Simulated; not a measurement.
**Run report: LuPd₃, single-point calculation**

The run: single-point calculation of LuPd₃ (4 atoms in the cell). Method and program: DFT, PBE, plane waves, PAW, no spin polarisation.

The structure derives from an entry of the Crystallography Open Database. Figures and captions count atoms from 1; the log counts them from 0 in places.

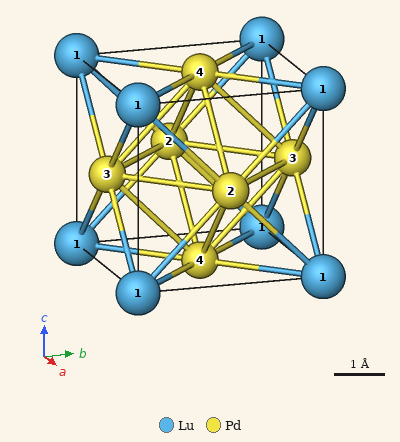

Figure 1. The structure as given in the input (ball-and-stick view of the cell of the calculation, seen slightly off an axis; atoms are numbered from 1 in the order of the input). Near neighbours in the crystal (not all of them lie inside the picture): Lu has 12 Pd at 2.80 Å; Pd has 4 Lu at 2.80 Å and 8 Pd at 2.80 Å.

Summary:

- outcome: converged
- space group (tolerance 0.01 Å): Pm-3m (221)
- electrons treated: 79
- free energy: −35654.3049 eV
- Fermi energy: 20.999 eV
- gap on the k-point mesh: none (metallic)
- pressure: 16.04 GPa
- largest force (length of the vector): under 0.001 eV/Å
- hardware: 1 thread of AMD EPYC (Zen 3), 64 GiB of memory available, shared host
- wall time: 2.3 s
- peak memory: 0.38 GiB

Settings chosen away from the usual ones: volume x 0.91. These settings are looser than, or depart from, a standard set-up, so the numbers are not reference values for this system. Results for this metal are sensitive to the k-point mesh.

Input file:
```yaml
crystal:
  lattice:
    - [3.9627128627, 0.0, 0.0]
    - [0.0, 3.9627128627, 0.0]
    - [0.0, 0.0, 3.9627128627]
  atoms:
    - { symbol: Lu, position: [0.0, 0.0, 0.0] }
    - { symbol: Pd, position: [0.0, 0.5, 0.5] }
    - { symbol: Pd, position: [0.5, 0.0, 0.5] }
    - { symbol: Pd, position: [0.5, 0.5, 0.0] }
basis:
  ecutwfc: 420
kpoints:
  mp_grid: { grid: [4, 4, 4] }
hamiltonian:
  xc: pbe
scf:
  occupations: { method: fermi_dirac, width: 0.15 }
output:
  forces: true
  stress: true
  eigenvalues: true
```

Run as:
```bash
dft run input.yaml --threads 1 --pin off --max-ram 2560MiB --backend cpu --events-out ev --progress --plain --runs-dir out
```

Output:
```
band count auto-derived: 49 (N_el = 79.0; filled up to band 40; 48 by the electrons, moments and atoms)
Engine: dft, x86_64-unknown-linux-gnu
Pseudopotentials: kind: paw
Pseudopotential: Lu, paw, valence charge 25, recommended cutoff 420 eV (normal), Lu.paw
Pseudopotential: Pd, paw, valence charge 18, recommended cutoff 420 eV (normal), Pd.paw
Functional definition: PBE
  parameter kappa = 0.804
  parameter beta = 0.06672455060314922
  exchange = pbe_x(kappa = kappa, mu = beta*pi^2/3)
  correlation = pbe_c(beta = beta)
Crystal: 4 atoms, lattice volume = 62.227 Å³
Basis set: ecut = 420 eV, 1213 PW (Γ), exchange–correlation on 54×54×54 points (8 copies of the dense FFT grid, shifted against one another)
Bands: 49, of which v1, the nominal top of the filled ones, is band 40 counted from 1 (39 counted from 0)
Symmetry: 48 space group operations
Space group: Pm-3m (ITA 221), of the structure as read, at distance tolerance 4.0e-5 Å
k-points: 10 of 64
Non-local potential: Lu, projectors of the file, l = 0: 3, l = 1: 2, l = 2: 2, l = 3: 3
Non-local potential: Pd, projectors of the file, l = 0: 2, l = 1: 2, l = 2: 2, l = 3: 1
PAW form: soft (Blöchl's): semilocal exchange-correlation on the pseudo side does not see the compensation charge
PAW one-centre angular grid: Lu, 590 points (default); XC on 64 Gauss nodes
PAW one-centre angular grid: Pd, 590 points (default); XC on 64 Gauss nodes
Initial density: superposition of atomic densities (neutral atoms: chi_scale 0, normalization atom), corrected by the library's trained network
Initial wavefunctions: pseudopotential atomic-orbital guess
Functional: x = pbe(κ = 0.804, μ = 0.2195149727645171), c = pbe(β = 0.06672455060314922)
SCF iter   1: F=—  HF=-35654.311420 eV  |F-HF|=—  |Δ(HF+E_count)|=         —  Δρ=4.53e-3  dr2=9.77e-3  ethr=1.77e-3  ⟨swp⟩=7.3  Hψ=2127  notcnv=0
preconditioner: auto → Resta (q_TF=auto, 2.839 Å⁻¹)  ε∞=9.7  [insulator: Δε(μ)=0.395 eV  Ē_g=11.604 eV  σ=0.150 eV  W_gap=0.56  n_scr=26 (ndim 8)  ℏωp=34.3 eV  f_vac=0.000  D(μ)=1.44/eV (n_scr^D=6)  ε∞_Penn≈9.7]
SCF iter   2: F=—  HF=-35654.305551 eV  |F-HF|=—  |Δ(HF+E_count)|=   5.87e-3  Δρ=2.24e-3  dr2=2.90e-3  ethr=1.24e-5  ⟨swp⟩=2.8  Hψ=1115  notcnv=0
SCF iter   3: F=—  HF=-35654.305567 eV  |F-HF|=—  |Δ(HF+E_count)|=   1.59e-5  Δρ=1.11e-3  dr2=5.86e-4  ethr=3.67e-6  ⟨swp⟩=2.6  Hψ=869  notcnv=0
SCF iter   4: F=—  HF=-35654.304893 eV  |F-HF|=—  |Δ(HF+E_count)|=   6.74e-4  Δρ=4.14e-4  dr2=1.51e-4  ethr=7.42e-7  ⟨swp⟩=3.0  Hψ=978  notcnv=0
SCF iter   5: F=—  HF=-35654.304854 eV  |F-HF|=—  |Δ(HF+E_count)|=   3.93e-5  Δρ=1.13e-4  dr2=9.94e-6  ethr=1.91e-7  ⟨swp⟩=2.0  Hψ=769  notcnv=0
SCF iter   6: F=—  HF=-35654.304873 eV  |F-HF|=—  |Δ(HF+E_count)|=   1.89e-5  Δρ=4.09e-5  dr2=7.42e-7  ethr=1.26e-8  ⟨swp⟩=2.0  Hψ=808  notcnv=0
SCF iter   7: F=-35654.304873 eV  HF=-35654.304873 eV  |F-HF|=9.17e-9  |Δ(HF+E_count)|=   6.44e-8  Δρ=7.59e-6  dr2=2.01e-8  ethr=1.27e-10  ⟨swp⟩=10.2  Hψ=3237  notcnv=0
SCF 1 converged in 7 iterations: F = -35654.304873 eV  dr2 = 2.01e-8
  greatest PAW one-centre occupation: 0.999 electrons in one spin orbital (limit 2), on the Pd atom at site 3 (counted from 0), in its partial waves of l = 0
SCF converged after 7 iterations
Free energy (F): -35654.304873 eV
Harris-Foulkes:  -35654.304873 eV  (|F-HF|=9.17e-9)
Internal energy: -35654.189730 eV  (E = F + TS)
E sigma→0 (E₀):  -35654.247301 eV
Entropy (-TS):   -0.115143 eV (-28.786 meV/atom)
Fermi energy:    20.999296 eV
--- Per-component energies (eV) ---
  E_band       = -170.112354
  E_kinetic    = 1976.233598
  E_local      = -10872.765540  (includes V_loc(G=0)·N_el)
  E_nonlocal   = 1227.033398
  E_hartree    = 4521.644099
  E_xc         = -731.005481
  E_vxc        = -902.306575  (∫ρ·V_xc dr)
  E_paw        = -18627.581360  (= ΣΔE_a)
  E_vpaw       = -641.591582  (= ΣTr[D̂ρ^β])
  E_aug_tail   = 0.000675  (compensation charges beyond the density's cutoff)
  E_ewald      = -13147.749120
  E_smearing   = -0.115143  (= −TS)
  E_closure    = 0.000000  (closes the sum)
  Σ components = -35654.304873   (vs F -35654.304873, Δ=0.00e0)
--- Forces (eV/Å), atoms counted from 1 ---
  atom   1  Lu     0.00000000     0.00000000     0.00000000
  atom   2  Pd     0.00000000     0.00000000    -0.00000000
  atom   3  Pd     0.00000000    -0.00000000     0.00000000
  atom   4  Pd     0.00000000    -0.00000000     0.00000000
  max |Σ_I F_I| component: 1.75e-28 eV/Å
--- Stress (GPa, compression-positive) ---
       16.037078      -0.000000       0.000000
        0.000000      16.037078      -0.000000
        0.000000       0.000000      16.037078
  P = ⅓ Tr σ = 16.0371 GPa (160.371 kbar)
--- Band table (eV; the first three rows and the last of 10) ---
  k-point 0: bands = ["-63.3181", "-63.2748", "-63.2748", "-34.3092", "-29.1658", "-29.1658", "-29.1658", "-29.0663", "-29.0663", "-29.0663", "-28.8882", "-28.8882", "-28.8882", "-5.0828", "-5.0828", "-5.0828", "13.6490", "15.5619", "15.5619", "15.6530", "15.9927", "15.9927", "15.9927", "16.9229", "16.9229", "16.9229", "16.9360", "16.9360", "16.9360", "16.9391", "18.3313", "18.3313", "18.3313", "19.7500", "19.7500", "20.3688", "20.8474", "20.8474", "20.8474", "24.4996", "24.4996", "24.4996", "25.0705", "25.0705", "27.7299", "27.7299", "27.7299", "32.4668", "32.4668"]
  k-point 1: bands = ["-63.3126", "-63.2803", "-63.2747", "-34.3104", "-29.1483", "-29.1483", "-29.1374", "-29.0722", "-29.0722", "-29.0676", "-28.9161", "-28.8998", "-28.8998", "-5.1389", "-5.0899", "-5.0899", "14.4543", "15.8952", "16.0422", "16.0655", "16.1955", "16.4094", "16.4094", "16.8997", "16.8997", "16.9126", "16.9659", "16.9659", "16.9760", "16.9825", "18.0107", "18.5620", "18.5620", "19.3531", "19.7109", "19.7109", "19.7779", "19.9663", "20.8486", "21.5241", "24.1647", "24.1647", "24.6303", "25.8304", "27.5488", "28.4594", "28.4594", "30.6545", "32.9311"]
  k-point 2: bands = ["-63.3036", "-63.2892", "-63.2747", "-34.3115", "-29.1233", "-29.1233", "-29.0988", "-29.0848", "-29.0848", "-29.0689", "-28.9542", "-28.9122", "-28.9122", "-5.1941", "-5.0969", "-5.0969", "16.0263", "16.0268", "16.4321", "16.4447", "16.8132", "16.8132", "16.8346", "16.8677", "16.8917", "16.8917", "17.0670", "17.2055", "17.4646", "17.6511", "17.6511", "17.8964", "17.8964", "18.9590", "19.0948", "19.0948", "19.1439", "19.1870", "19.9293", "20.8497", "23.4364", "23.4364", "24.1740", "25.5343", "27.3909", "29.8818", "30.3500", "30.3500", "32.0230"]
  k-point 9: bands = ["-63.2891", "-63.2891", "-63.2891", "-34.3053", "-29.1884", "-29.1884", "-29.1884", "-29.1489", "-28.9854", "-28.9854", "-28.9854", "-28.8550", "-28.8550", "-5.1386", "-5.1386", "-5.1386", "15.6902", "15.7559", "15.7559", "15.7559", "16.9061", "16.9258", "16.9258", "16.9258", "16.9398", "16.9398", "16.9398", "17.7041", "17.7041", "17.7041", "18.4430", "18.4430", "18.4430", "18.7163", "18.7163", "20.4899", "20.4899", "20.4899", "21.5706", "22.4672", "22.4672", "22.4672", "23.9929", "23.9929", "23.9929", "27.3462", "27.3462", "29.9776", "32.3669"]
```
